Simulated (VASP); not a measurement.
# Mesh, vacuum, cutoff and functional for a few sheets of WS2, part 2 of 5

How far does the level below the vacuum of a few sheets of WS2 depend on the numerical settings, and how far on the functional?

VASP 6.6.1, plane waves and PAW; the level of theory is named at each step.

So far, highest filled level below the vacuum (eV): step 2 (the base run) 5.32; step 3 (another mesh, mesh points along a 3, k-mesh 3×3×1) 5.34.

### Step 4. Another mesh, mesh points along a 6, k-mesh 6×6×1

Level of this step: PBE, no spin polarisation; plane waves and PAW (S, W) (VASP).

Input file INCAR:

```
SYSTEM = WS2
PREC = Normal
ENCUT = 350
EDIFF = 1E-06
NELM = 120
ISMEAR = 0
SIGMA = 0.05
LREAL = .FALSE.
ALGO = Normal
GGA = PE
NBANDS = 24
LASPH = .TRUE.
LORBIT = 11
LWAVE = .FALSE.
LCHARG = .FALSE.
KPAR = 4
IDIPOL = 3
LDIPOL = .TRUE.
DIPOL = 0.5 0.5 0.5
LVHAR = .TRUE.
LVACPOTAV = .TRUE.
```

Input file POSCAR:

```
WS2
1.0
    3.1800000000      0.0000000000      0.0000000000
   -1.5900000000      2.7539607840      0.0000000000
    0.0000000000      0.0000000000     24.3750000000
S W
4 2
Direct
    0.3333333330      0.6666666670      0.6923076920
    0.3333333330      0.6666666670      0.5641025640
    0.6666666670      0.3333333330      0.4358974360
    0.6666666670      0.3333333330      0.3076923080
    0.6666666670      0.3333333330      0.6282051280
    0.3333333330      0.6666666670      0.3717948720
```

Input file KPOINTS:

```
Automatic mesh
0
Gamma
6 6 1
0 0 0
```

The projector-augmented-wave data sets are S and W (PBE family, release 64).

Run with:

```bash
$ mpirun -np 4 vasp_std
```

Log:

```text
[... set-up lines as in an earlier step ...]
 entering main loop
       N       E                     dE             d eps       ncg     rms          rms(c)
DAV:   1     0.213343279754E+03    0.21334E+03   -0.11871E+04   336   0.893E+02
DAV:   2    -0.281341003606E+02   -0.24148E+03   -0.23508E+03   504   0.226E+02
DAV:   3    -0.497540213631E+02   -0.21620E+02   -0.21457E+02   432   0.746E+01
DAV:   4    -0.502961597582E+02   -0.54214E+00   -0.54064E+00   496   0.135E+01
[...]
DAV:  22    -0.473977529255E+02   -0.46772E-05   -0.21341E-07   280   0.154E-03    0.333E-03
DAV:  23    -0.473977544523E+02   -0.15268E-05   -0.80476E-08   248   0.991E-04    0.123E-03
DAV:  24    -0.473977549585E+02   -0.50616E-06   -0.32376E-08   208   0.658E-04
 [... a notice as in an earlier step ...]

   1 F= -.47397755E+02 E0= -.47397755E+02  d E =-.237717E-13
```

Wall time 6.2 s (4 MPI ranks of Intel Xeon 6975P-C (Granite Rapids), shared host); peak memory 0.69 GiB; 22 s of CPU time.

From OUTCAR (step 4):

```text
  Total        0.4668598      0.4668598      1.4068103     -0.0000000     -0.0000000      0.0000000
  in kB        3.5040276      3.5040276     10.5588502     -0.0000000     -0.0000000      0.0000000
  external PRESSURE =       5.8556351 kB  Pullay stress =       0.0000000 kB

 POSITION                                       TOTAL-FORCE (eV/Angst)
 -----------------------------------------------------------------------------------
     -0.00000      1.83597     16.87500        -0.000000     -0.000000      0.169424
     -0.00000      1.83597     13.75000        -0.000000     -0.000000     -0.078955
      1.59000      0.91799     10.62500         0.000000      0.000000      0.078955
      1.59000      0.91799      7.50000         0.000000      0.000000     -0.169424
      1.59000      0.91799     15.31250         0.000000      0.000000      0.031757
     -0.00000      1.83597      9.06250        -0.000000      0.000000     -0.031757
 -----------------------------------------------------------------------------------
    total drift:                                0.000000     -0.000000     -0.000000

  FREE ENERGIE OF THE ION-ELECTRON SYSTEM (eV)
  ---------------------------------------------------
  free  energy   TOTEN  =       -47.3977549585 eV

  energy  without entropy=      -47.3977549585  energy(sigma->0) =      -47.39775496

[... 1 part as in an earlier step ...]

[... 2 further parts left out ...]
[key lines of the parts left out:]
E-fermi :   0.6397
```

Against the base run its depth below the vacuum changes by -0.00 eV and the energy by +0.7 meV an atom.

### Step 5. Another mesh, mesh points along a 12, k-mesh 12×12×1

INCAR is that of step 4.

POSCAR is that of step 4.

Input file KPOINTS:

```
Automatic mesh
0
Gamma
12 12 1
0 0 0
```

Run with:

```bash
$ mpirun -np 4 vasp_std
```

Log:

```text
[... set-up lines as in an earlier step ...]
 entering main loop
       N       E                     dE             d eps       ncg     rms          rms(c)
DAV:   1     0.209769572711E+03    0.20977E+03   -0.11846E+04   920   0.892E+02
DAV:   2    -0.286502923583E+02   -0.23842E+03   -0.23272E+03  1384   0.223E+02
DAV:   3    -0.497610371287E+02   -0.21111E+02   -0.20966E+02  1200   0.735E+01
DAV:   4    -0.503034513787E+02   -0.54241E+00   -0.54110E+00  1336   0.132E+01
[...]
DAV:  22    -0.474023215919E+02   -0.56410E-05   -0.25145E-07   736   0.172E-03    0.389E-03
DAV:  23    -0.474023235075E+02   -0.19156E-05   -0.10803E-07   680   0.115E-03    0.158E-03
DAV:  24    -0.474023240198E+02   -0.51228E-06   -0.37642E-08   544   0.804E-04
 [... a notice as in an earlier step ...]

   1 F= -.47402324E+02 E0= -.47402324E+02  d E =-.996582E-15
```

Wall time 9.6 s (4 MPI ranks); peak memory 0.77 GiB.

Parts of OUTCAR (step 5):

```text
  Total        0.4643169      0.4643169      1.3855206      0.0000000      0.0000000     -0.0000000
  in kB        3.4849419      3.4849419     10.3990598      0.0000000      0.0000000     -0.0000000
  external PRESSURE =       5.7896479 kB  Pullay stress =       0.0000000 kB

 POSITION                                       TOTAL-FORCE (eV/Angst)
 -----------------------------------------------------------------------------------
     -0.00000      1.83597     16.87500         0.000000     -0.000000      0.165187
     -0.00000      1.83597     13.75000         0.000000      0.000000     -0.073681
      1.59000      0.91799     10.62500        -0.000000      0.000000      0.073681
      1.59000      0.91799      7.50000        -0.000000      0.000000     -0.165187
      1.59000      0.91799     15.31250        -0.000000      0.000000      0.032028
     -0.00000      1.83597      9.06250        -0.000000      0.000000     -0.032028
 -----------------------------------------------------------------------------------
    total drift:                                0.000000     -0.000000     -0.000000

  FREE ENERGIE OF THE ION-ELECTRON SYSTEM (eV)
  ---------------------------------------------------
  free  energy   TOTEN  =       -47.4023240198 eV

  energy  without entropy=      -47.4023240198  energy(sigma->0) =      -47.40232402

[... 1 part as in an earlier step ...]

[... 2 further parts left out ...]
[key lines of the parts left out:]
E-fermi :   0.6484
```

Against the base run its depth below the vacuum changes by -0.00 eV and the energy by -0.1 meV an atom.

### Step 6. Comparing the runs

Times are for 4 MPI ranks of Intel Xeon 6975P-C (Granite Rapids), shared host. The runs compared:

| no. | mesh points along a | highest filled level below the vacuum (eV) | energy at zero smearing (eV) | time | memory (GiB) |
| --- | --- | --- | --- | --- | --- |
| 1 | 3 | 5.335 | -47.34 | 4.8 s | 0.44 |
| 2 | 6 | 5.316 | -47.40 | 6.2 s | 0.69 |
| 3 | 12 | 5.316 | -47.40 | 9.6 s | 0.77 |

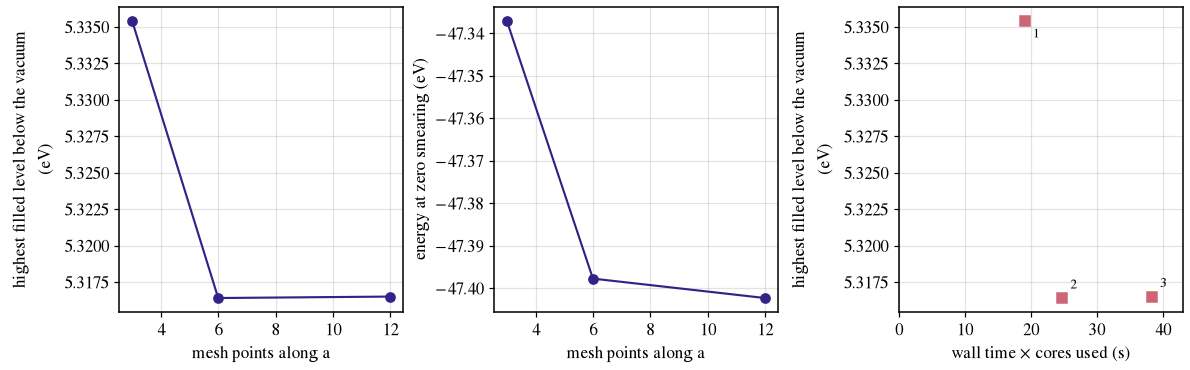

The series as plots; the last panel sets the first result against cost, with the runs numbered as in the table.

### Step 7. Another vacuum, vacuum width 5

Too little vacuum lets the faces of neighbouring images overlap, and too much only costs plane waves.

INCAR is that of step 5.

Input file POSCAR:

```
WS2
1.0
    3.1800000000      0.0000000000      0.0000000000
   -1.5900000000      2.7539607840      0.0000000000
    0.0000000000      0.0000000000     14.3749999850
S W
4 2
Direct
    0.3333333330      0.6666666670      0.8260869563
    0.3333333330      0.6666666670      0.6086956521
    0.6666666670      0.3333333330      0.3913043479
    0.6666666670      0.3333333330      0.1739130437
    0.6666666670      0.3333333330      0.7173913042
    0.3333333330      0.6666666670      0.2826086958
```

Input file KPOINTS:

```
Automatic mesh
0
Gamma
9 9 1
0 0 0
```

Run with:

```bash
$ mpirun -np 4 vasp_std
```

Log:

```text
[... set-up lines as in an earlier step ...]
 entering main loop
       N       E                     dE             d eps       ncg     rms          rms(c)
DAV:   1     0.155811308772E+03    0.15581E+03   -0.12848E+04   576   0.954E+02
DAV:   2    -0.375685081928E+02   -0.19338E+03   -0.18585E+03   808   0.232E+02
DAV:   3    -0.500114986009E+02   -0.12443E+02   -0.12346E+02   768   0.625E+01
DAV:   4    -0.503135697485E+02   -0.30207E+00   -0.30130E+00   816   0.102E+01
DAV:   5    -0.503216123314E+02   -0.80426E-02   -0.80366E-02   776   0.153E+00    0.398E+01
DAV:   6    -0.478232088128E+02    0.24984E+01   -0.11798E+01   848   0.166E+01    0.181E+01
DAV:   7    -0.475307333362E+02    0.29248E+00   -0.32923E+00   784   0.104E+01    0.903E+00
DAV:   8    -0.474108748342E+02    0.11986E+00   -0.42571E-01   808   0.404E+00    0.129E+00
DAV:   9    -0.474054946605E+02    0.53802E-02   -0.63812E-02   808   0.136E+00    0.496E-01
DAV:  10    -0.474040937249E+02    0.14009E-02   -0.14007E-02   824   0.670E-01    0.383E-01
DAV:  11    -0.474041437470E+02   -0.50022E-04   -0.16894E-03   800   0.252E-01    0.121E-01
DAV:  12    -0.474041232006E+02    0.20546E-04   -0.50069E-04   792   0.132E-01    0.617E-02
DAV:  13    -0.474041248535E+02   -0.16529E-05   -0.47447E-05   776   0.395E-02    0.191E-02
DAV:  14    -0.474041234332E+02    0.14203E-05   -0.78541E-06   768   0.157E-02    0.510E-03
DAV:  15    -0.474041233103E+02    0.12287E-06   -0.83342E-07   528   0.658E-03
 -----------------------------------------------------------------------------
|                                                                             |
|           W    W    AA    RRRRR   N    N  II  N    N   GGGG   !!!           |
|           W    W   A  A   R    R  NN   N  II  NN   N  G    G  !!!           |
|           W    W  A    A  R    R  N N  N  II  N N  N  G       !!!           |
|           W WW W  AAAAAA  RRRRR   N  N N  II  N  N N  G  GGG   !            |
|           WW  WW  A    A  R   R   N   NN  II  N   NN  G    G                |
|           W    W  A    A  R    R  N    N  II  N    N   GGGG   !!!           |
|                                                                             |
|     The minimum charge density times volume of the cell along the axis      |
|     of the dipole correction is larger 1E-1, which could mean that your     |
|     workfunction is not accurate as there is no field free region in        |
|     your cell. Please consider either increasing the size of your cell      |
|     along the dipole correction (vacuum dimension) or perhaps               |
|     increasing the precision of your calculation.                           |
|                                                                             |
 -----------------------------------------------------------------------------

 [... a notice as in an earlier step ...]

   1 F= -.47404123E+02 E0= -.47404123E+02  d E =-.218680E-12
 -----------------------------------------------------------------------------
|                                                                             |
|           W    W    AA    RRRRR   N    N  II  N    N   GGGG   !!!           |
|           W    W   A  A   R    R  NN   N  II  NN   N  G    G  !!!           |
|           W    W  A    A  R    R  N N  N  II  N N  N  G       !!!           |
|           W WW W  AAAAAA  RRRRR   N  N N  II  N  N N  G  GGG   !            |
|           WW  WW  A    A  R   R   N   NN  II  N   NN  G    G                |
|           W    W  A    A  R    R  N    N  II  N    N   GGGG   !!!           |
|                                                                             |
|     The minimum charge density times volume of the cell along the axis      |
|     of the dipole correction is larger 1E-1, which could mean that your     |
|     workfunction is not accurate as there is no field free region in        |
|     your cell. Please consider either increasing the size of your cell      |
|     along the dipole correction (vacuum dimension) or perhaps               |
|     increasing the precision of your calculation.                           |
|                                                                             |
 -----------------------------------------------------------------------------

 [... a notice as in an earlier step ...]
```

It took 4 s on 4 MPI ranks; peak memory 0.6 GiB.

From OUTCAR (step 7):

```text
   ENCUT  =  350.0 eV  25.72 Ry    5.07 a.u.   4.85  4.85 21.93*2*pi/ulx,y,z

   NELECT =      36.0000    total number of electrons

 E-fermi :   4.6259

 k-point     1 :       0.0000    0.0000    0.0000
  band No.  band energies     occupation
    ...
     14       2.3548      2.00000
     15       2.3548      2.00000
     16       2.4706      2.00000
     17       3.7001      2.00000
     18       4.3957      2.00000
     19       6.8698      0.00000
     20       6.8722      0.00000
     21       6.8783      0.00000
     22       6.8798      0.00000
     23       7.0096      0.00000
    ...

  Total        0.4614949      0.4614949      1.4143243     -0.0000000     -0.0000000      0.0000000
  in kB        5.8733352      5.8733352     17.9997656     -0.0000000     -0.0000000      0.0000000
  external PRESSURE =       9.9154787 kB  Pullay stress =       0.0000000 kB

 POSITION                                       TOTAL-FORCE (eV/Angst)
 -----------------------------------------------------------------------------------
     -0.00000      1.83597     11.87500         0.000000      0.000000      0.167118
     -0.00000      1.83597      8.75000        -0.000000      0.000000     -0.071848
      1.59000      0.91799      5.62500         0.000000     -0.000000      0.071848
      1.59000      0.91799      2.50000        -0.000000      0.000000     -0.167118
      1.59000      0.91799     10.31250         0.000000      0.000000      0.032057
     -0.00000      1.83597      4.06250         0.000000      0.000000     -0.032057
 -----------------------------------------------------------------------------------
    total drift:                                0.000000     -0.000000     -0.000000

  FREE ENERGIE OF THE ION-ELECTRON SYSTEM (eV)
  ---------------------------------------------------
  free  energy   TOTEN  =       -47.4041233103 eV

  energy  without entropy=      -47.4041233103  energy(sigma->0) =      -47.40412331

[... 4 parts as in an earlier step ...]

[... 13 further parts left out ...]
```

This step gave:

```yaml
electronic_cycles: 15
fermi_energy: 4.626 eV
gap_on_the_k_mesh: 1.387 eV
least_direct_gap_on_the_k_mesh: 1.769 eV
```

Force by atom:

| atom | x (eV/Å) | y (eV/Å) | z (eV/Å) | size |
| --- | --- | --- | --- | --- |
| S1 | 0.000 | 0.000 | 0.167 | 0.167 |
| S2 | 0.000 | 0.000 | -0.072 | 0.072 |
| S3 | 0.000 | 0.000 | 0.072 | 0.072 |
| S4 | 0.000 | 0.000 | -0.167 | 0.167 |
| W5 | 0.000 | 0.000 | 0.032 | 0.032 |
| W6 | 0.000 | 0.000 | -0.032 | 0.032 |

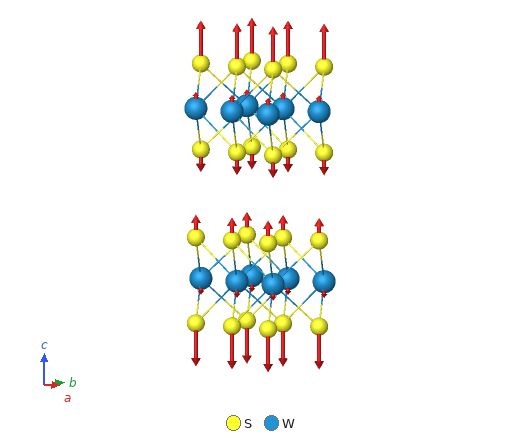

Force as arrows, the longest 0.167 eV/Å. 3×2×1 cells are drawn.

The program found no flat vacuum in this gap and printed no vacuum level, so no level below the vacuum can be given.

### Step 8. Another vacuum, vacuum width 8

INCAR is that of step 7.

Input file POSCAR:

```
WS2
1.0
    3.1800000000      0.0000000000      0.0000000000
   -1.5900000000      2.7539607840      0.0000000000
    0.0000000000      0.0000000000     17.3749999850
S W
4 2
Direct
    0.3333333330      0.6666666670      0.7697841725
    0.3333333330      0.6666666670      0.5899280575
    0.6666666670      0.3333333330      0.4100719425
    0.6666666670      0.3333333330      0.2302158275
    0.6666666670      0.3333333330      0.6798561150
    0.3333333330      0.6666666670      0.3201438850
```

KPOINTS is that of step 7.

Run with:

```bash
$ mpirun -np 4 vasp_std
```

Log:

```text
[... set-up lines as in an earlier step ...]
 entering main loop
       N       E                     dE             d eps       ncg     rms          rms(c)
DAV:   1     0.179144174865E+03    0.17914E+03   -0.12448E+04   576   0.930E+02
DAV:   2    -0.345680211978E+02   -0.21371E+03   -0.20674E+03   816   0.234E+02
DAV:   3    -0.499336119023E+02   -0.15366E+02   -0.15241E+02   776   0.665E+01
DAV:   4    -0.503089281846E+02   -0.37532E+00   -0.37459E+00   800   0.113E+01
[...]
DAV:  16    -0.474030224570E+02   -0.32075E-04   -0.18016E-05   672   0.202E-02    0.100E-02
DAV:  17    -0.474030241041E+02   -0.16470E-05   -0.21200E-06   576   0.784E-03    0.699E-03
DAV:  18    -0.474030240109E+02    0.93209E-07   -0.33263E-07   432   0.307E-03
 [... a notice as in an earlier step ...]

   1 F= -.47403024E+02 E0= -.47403024E+02  d E =-.260735E-12
```

It took 5 s on 4 MPI ranks; peak memory 0.63 GiB.

From OUTCAR (step 8):

```text
  Total        0.4627191      0.4627191      1.3852798      0.0000000     -0.0000000      0.0000000
  in kB        4.8721235      4.8721235     14.5860739      0.0000000     -0.0000000      0.0000000
  external PRESSURE =       8.1101070 kB  Pullay stress =       0.0000000 kB

 POSITION                                       TOTAL-FORCE (eV/Angst)
 -----------------------------------------------------------------------------------
     -0.00000      1.83597     13.37500         0.000000      0.000000      0.165182
     -0.00000      1.83597     10.25000         0.000000     -0.000000     -0.073431
      1.59000      0.91799      7.12500        -0.000000      0.000000      0.073431
      1.59000      0.91799      4.00000        -0.000000     -0.000000     -0.165182
      1.59000      0.91799     11.81250         0.000000      0.000000      0.031844
     -0.00000      1.83597      5.56250         0.000000     -0.000000     -0.031844
 -----------------------------------------------------------------------------------
    total drift:                                0.000000     -0.000000      0.000000

  FREE ENERGIE OF THE ION-ELECTRON SYSTEM (eV)
  ---------------------------------------------------
  free  energy   TOTEN  =       -47.4030240109 eV

  energy  without entropy=      -47.4030240109  energy(sigma->0) =      -47.40302401

[... 1 part as in an earlier step ...]

[... 2 further parts left out ...]
[key lines of the parts left out:]
E-fermi :   2.9246
```

Against the base run its depth below the vacuum changes by -0.03 eV and the energy by -0.2 meV an atom.

### Step 9. Another vacuum, vacuum width 24

INCAR is that of step 8.

Input file POSCAR:

```
WS2
1.0
    3.1800000000      0.0000000000      0.0000000000
   -1.5900000000      2.7539607840      0.0000000000
    0.0000000000      0.0000000000     33.3749999850
S W
4 2
Direct
    0.3333333330      0.6666666670      0.6404494380
    0.3333333330      0.6666666670      0.5468164793
    0.6666666670      0.3333333330      0.4531835207
    0.6666666670      0.3333333330      0.3595505620
    0.6666666670      0.3333333330      0.5936329587
    0.3333333330      0.6666666670      0.4063670413
```

KPOINTS is that of step 8.

Run with:

```bash
$ mpirun -np 4 vasp_std
```

Log:

```text
[... set-up lines as in an earlier step ...]
 entering main loop
       N       E                     dE             d eps       ncg     rms          rms(c)
DAV:   1     0.230570708209E+03    0.23057E+03   -0.11033E+04   576   0.854E+02
DAV:   2    -0.219249565064E+02   -0.25250E+03   -0.24544E+03   880   0.209E+02
DAV:   3    -0.496605072842E+02   -0.27736E+02   -0.27556E+02   760   0.805E+01
DAV:   4    -0.502969789232E+02   -0.63647E+00   -0.63396E+00   792   0.144E+01
[...]
DAV:  23    -0.474011391546E+02   -0.31560E-05   -0.10309E-07   424   0.120E-03    0.174E-03
DAV:  24    -0.474011402193E+02   -0.10647E-05   -0.27982E-08   360   0.602E-04    0.128E-03
DAV:  25    -0.474011410768E+02   -0.85750E-06   -0.25849E-08   376   0.585E-04
 [... a notice as in an earlier step ...]

   1 F= -.47401141E+02 E0= -.47401141E+02  d E =-.261083E-12
```

It took 10 s on 4 MPI ranks; peak memory 0.85 GiB.

From OUTCAR (step 9):

```text
  Total        0.4652847      0.4652847      1.3861721      0.0000000      0.0000000      0.0000000
  in kB        2.5504873      2.5504873      7.5983902      0.0000000      0.0000000      0.0000000
  external PRESSURE =       4.2331216 kB  Pullay stress =       0.0000000 kB

 POSITION                                       TOTAL-FORCE (eV/Angst)
 -----------------------------------------------------------------------------------
     -0.00000      1.83597     21.37500         0.000000     -0.000000      0.165674
     -0.00000      1.83597     18.25000         0.000000     -0.000000     -0.073267
      1.59000      0.91799     15.12500        -0.000000      0.000000      0.073267
      1.59000      0.91799     12.00000        -0.000000      0.000000     -0.165674
      1.59000      0.91799     19.81250         0.000000      0.000000      0.032212
     -0.00000      1.83597     13.56250         0.000000      0.000000     -0.032212
 -----------------------------------------------------------------------------------
    total drift:                                0.000000      0.000000      0.000000

  FREE ENERGIE OF THE ION-ELECTRON SYSTEM (eV)
  ---------------------------------------------------
  free  energy   TOTEN  =       -47.4011410768 eV

  energy  without entropy=      -47.4011410768  energy(sigma->0) =      -47.40114108

[... 1 part as in an earlier step ...]

[... 2 further parts left out ...]
[key lines of the parts left out:]
E-fermi :  -0.9177
```

Against the base run its depth below the vacuum changes by +0.00 eV and the energy by +0.1 meV an atom.

(Continued in part 3 of 5.)

[Lines on the potential files, build, host, timing and source positions are cut from VASP's logs without a mark.]

[Logs are printed without paths, hosts, clocks, repeated set-up lines and the standing remarks that a program may print on its own settings, such as how far it seeks lower states.]

[Hosts, paths, dates, database ids (printed as entryN), source tags and the programs' standing remarks are cut or masked in the printed files.]

[Runs that stopped without an error message from VASP are left out.]

[In band tables of VASP the shares of atoms and orbitals are scaled to a sum of 1 inside the atoms' spheres.]
